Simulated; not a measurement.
## Energy of C along a strain of the cell

System: C (4 atoms in the cell).
Method: DFT PBEsol+D3(BJ), scalar-relativistic, plane waves, PAW, PAW set soft_1, no spin polarisation.

The 6 runs differ only in the geometry, by a strain of the cell at fixed fractional positions. Against run 4, the strain is εzz = η. The structure derives from an entry of the Crystallography Open Database.

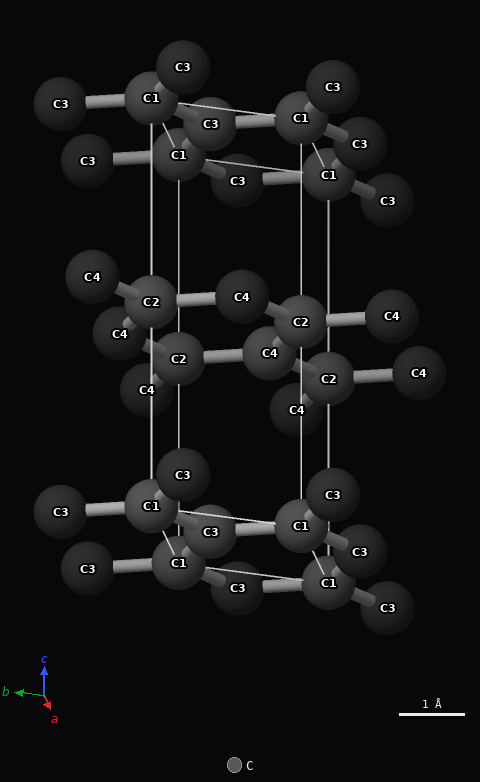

Figure 1. The structure of run 4 (ball-and-stick view of the cell of the calculation, seen at an oblique angle; neighbours outside the cell are drawn fainter; atoms are numbered from 1 in the order of the input). An atom can appear more than once, as a periodic image.

## Input of run 4
```yaml
crystal:
  lattice:
    - [2.45800813, 0.0, 0.0]
    - [-1.229004065, 2.1286974833, 0.0]
    - [0.0, 0.0, 6.7333720564]
  atoms:
    - { symbol: C, position: [0.0, 0.0, 0.0025] }
    - { symbol: C, position: [0.0, 0.0, 0.5025] }
    - { symbol: C, position: [0.3333333333, 0.6666666667, 0.0025] }
    - { symbol: C, position: [0.6666666667, 0.3333333333, 0.5025] }
basis:
  ecutwfc: 520.0
kpoints:
  mp_grid: { grid: [18, 18, 6] }
hamiltonian:
  xc: pbesol
  pseudopotentials: { kind: paw, paw: { folder: soft_1 } }
  dispersion: d3bj
scf:
  occupations: { method: gaussian, width: 0.15 }
output:
  forces: true
  stress: true
  eigenvalues: true
```

Command:
```bash
dft run input.yaml --threads 2 --pin off --max-ram 4096MiB --backend cpu --events-out ev --progress --plain --runs-dir out
```

Run 2 differs from it as follows:
```diff
-    - [0.0, 0.0, 6.7333720564]
+    - [0.0, 0.0, 6.272768085]
```

## Results, with one run withheld

```tsv
run	strain parameter η (%)	free energy per atom, from the lowest run given (meV)	pressure (GPa)
1	−9.1176	5.96	1.25
2	−6.8406	?	?
3	−4.5539	0.04	0.32
4	0.0000	0.00	−0.18
5	2.2867	1.27	−0.33
6	4.5637	3.07	−0.43
```

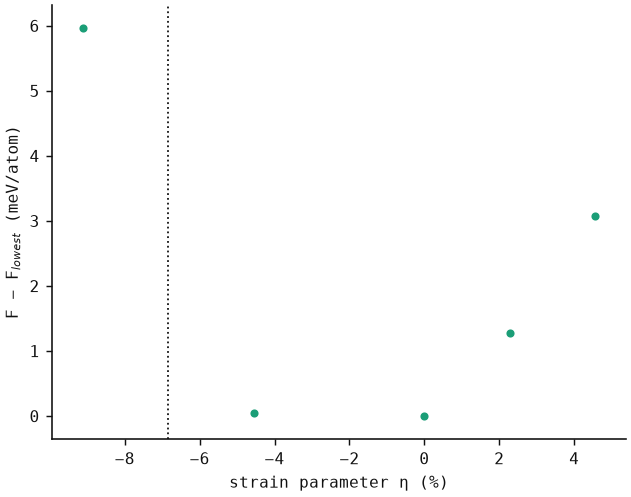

Figure 2. Free energy per atom of the runs given; the dotted line marks run 2.

Fit the runs given and predict run 2.

A cubic polynomial in the coordinate, fitted to the 5 runs given, misses them by at most 0.03 meV per atom. With x = η + 1.3642, it reads F = −0.45388 + 0.19428 x + 0.095204 x² − 0.0047103 x³ (meV per atom). At run 2 it gives 2.11 meV per atom, and the run itself gives 2.04. The fit has its minimum at η = −2.3171 %.

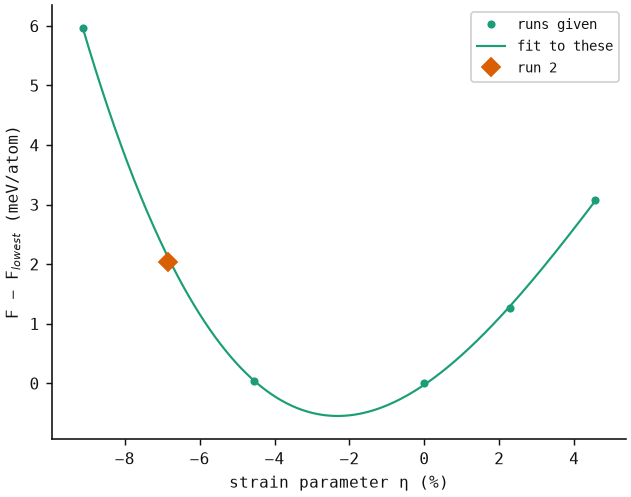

Figure 3. The fit and the withheld run.

## Output, shortened to warnings, some set-up lines, iterations and results (run 2)
```
Warning: [file] the record states the generating functional pbe (its physics header spells it `PBE`), which answers neither for hamiltonian.xc's functional nor for the pbesol family's — results may be inconsistent (PPs are generated against a specific XC)
Basis set: ecut = 520 eV, 881 PW (Γ), exchange–correlation on 40×40×96 points (8 copies of the dense FFT grid, shifted against one another)
Symmetry: 24 space group operations
k-points: 148 of 1944
Initial density: superposition of atomic densities (chi_scale 0.1, normalization cell)
[...]
SCF iter   1: F=—  HF=-989.269587 eV  |F-HF|=—  |Δ(HF+E_count)|=         —  Δρ=1.32e-1  dr2=4.79e0  ethr=3.10e-3  ⟨swp⟩=5.2  Hψ=9624  notcnv=0
SCF iter   2: F=—  HF=-988.068879 eV  |F-HF|=—  |Δ(HF+E_count)|=    1.20e0  Δρ=7.76e-2  dr2=1.94e0  ethr=3.10e-3  ⟨swp⟩=2.7  Hψ=4655  notcnv=0
SCF iter   3: F=—  HF=-987.193818 eV  |F-HF|=—  |Δ(HF+E_count)|=   8.75e-1  Δρ=7.29e-3  dr2=7.18e-3  ethr=3.10e-3  ⟨swp⟩=3.1  Hψ=4720  notcnv=0
SCF iter   4: F=—  HF=-987.199587 eV  |F-HF|=—  |Δ(HF+E_count)|=   5.77e-3  Δρ=7.75e-4  dr2=1.61e-4  ethr=4.49e-5  ⟨swp⟩=2.2  Hψ=3468  notcnv=0
SCF iter   5: F=—  HF=-987.199683 eV  |F-HF|=—  |Δ(HF+E_count)|=   9.68e-5  Δρ=1.57e-4  dr2=7.08e-6  ethr=1.01e-6  ⟨swp⟩=2.3  Hψ=2885  notcnv=0
SCF iter   6: F=—  HF=-987.199684 eV  |F-HF|=—  |Δ(HF+E_count)|=   9.10e-7  Δρ=1.63e-5  dr2=3.86e-8  ethr=6.25e-10  ⟨swp⟩=5.6  Hψ=11915  notcnv=0
SCF iter   7: F=-987.199684 eV  HF=-987.199684 eV  |F-HF|=1.09e-9  |Δ(HF+E_count)|=   9.46e-8  Δρ=3.12e-6  dr2=2.12e-9  ethr=2.42e-10  ⟨swp⟩=2.5  Hψ=6631  notcnv=0
SCF 1 converged in 7 iterations: F = -987.199684 eV  dr2 = 2.12e-9
SCF converged after 7 iterations
Free energy (F): -987.199684 eV
Harris-Foulkes:  -987.199684 eV  (|F-HF|=1.09e-9)
Internal energy: -987.198497 eV  (E = F + TS)
E sigma→0 (E₀):  -987.199091 eV
Entropy (-TS):   -0.001187 eV (-0.297 meV/atom)
Fermi energy:    7.729373 eV
--- Per-component energies (eV) ---
  E_band       = -21.932294
  E_kinetic    = 354.303719
  E_local      = -518.919804  (includes V_loc(G=0)·N_el)
  E_nonlocal   = 94.379326
  E_hartree    = 155.465353
  E_xc         = -186.563308
  E_vxc        = -230.692299  (∫ρ·V_xc dr)
  E_paw        = -384.932359  (= ΣΔE_a)
  E_vpaw       = -31.934533  (= ΣTr[D̂ρ^β])
  E_aug_tail   = -0.000002  (compensation charges beyond the density's cutoff)
  E_ewald      = -500.545195
  E_disp       = -0.470629  (pairwise vdW)
  E_core_change = 0.084402  (= ΣΔE_core)
  E_smearing   = -0.001187  (= −TS)
  E_closure    = 0.000000  (closes the sum)
  Σ components = -987.199684   (vs F -987.199684, Δ=0.00e0)
--- Forces (eV/Å), atoms counted from 1 ---
  atom   1  C      0.00000000    -0.00000000    -0.00000000
  atom   2  C      0.00000000     0.00000000     0.00000000
  atom   3  C      0.00000000     0.00000000     0.00000000
  atom   4  C      0.00000000    -0.00000000    -0.00000000
  max |Σ_I F_I| component: 1.48e-16 eV/Å
--- Stress (GPa, compression-positive) ---
       -0.069668      -0.000000       0.000000
       -0.000000      -0.069668       0.000000
        0.000000       0.000000       2.287637
  P = ⅓ Tr σ = 0.7161 GPa (7.161 kbar)
```

Warnings of the run: the PAW datasets were made with another functional.

Time and hardware: 6 timed runs behind this (PBEsol+D3(BJ) single point; inputs of 4 atoms) took 4.7 to 5.6 s of wall time each (median 5.1 s), on 2 threads of Intel Xeon 6975P-C (Granite Rapids). The hosts were shared with other jobs. The program was a development build.
